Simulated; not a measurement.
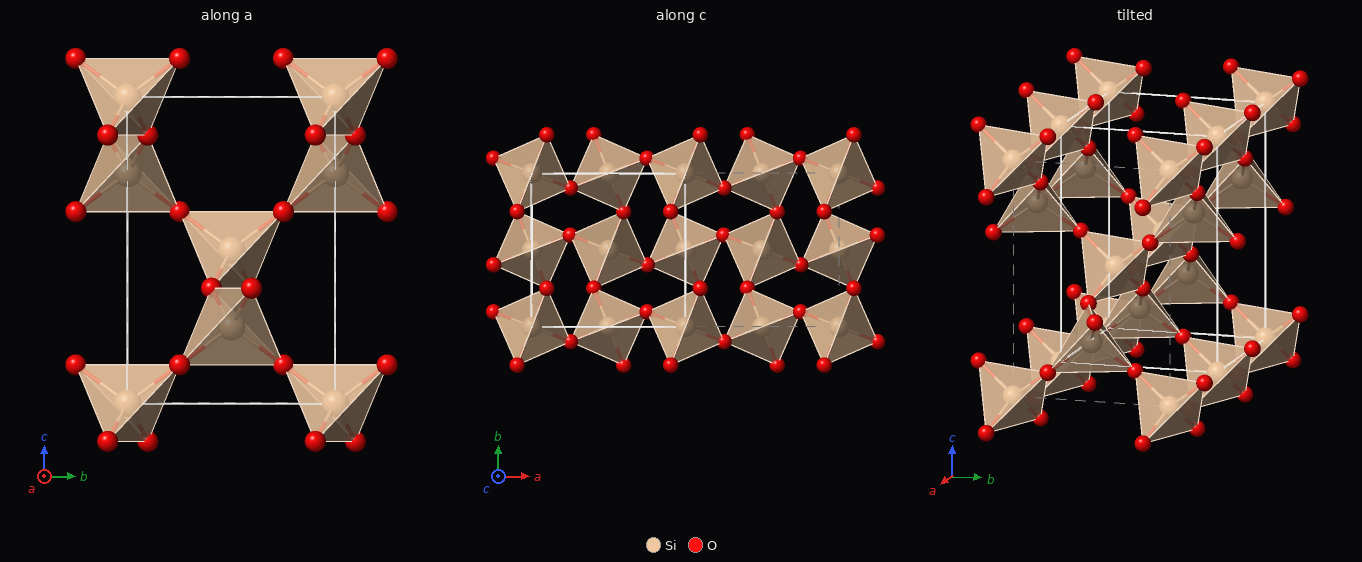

Polyhedral drawing of the structure, looking along the a axis, along the c axis and slightly off an axis. The solid frame is a single conventional unit cell within a 2×1×1 block. Some neighbours outside the box are added. Cell: a = 4.955 Å, b = 4.955 Å, c = 7.311 Å, α = 90.00°, β = 90.00°, γ = 90.00°.

What structure is drawn here?

The solid is SiO2. The symmetry is that of I-42d (No. 122), on a body-centred tetragonal lattice. There are 12 atoms in the cell: 4 Si, 8 O. The polyhedra are SiO4 tetrahedra; they share corners. The coordination shell of Si holds four O in a tetrahedral arrangement at about 1.6 Å. O bonds to two Si in a bent arrangement at about 1.6 Å. The bonds build a three-dimensional framework.

Provenance: a structure listed in the Materials Project. Earlier steps of the study may have refined or changed the cell and positions. It was the input of a calculation with the program.

At this level of theory the cell isn't at rest (compressed, at 4 GPa), so its distances can differ from those at equilibrium, the more so the softer the solid.

Time and hardware: a run of the PBE single point behind this (6 atoms in its input) took 0.71 s of wall time on 8 threads of Arm Neoverse V2, with a peak memory of 0.39 GiB. The host was shared, so the time is rough. The program was a development build.
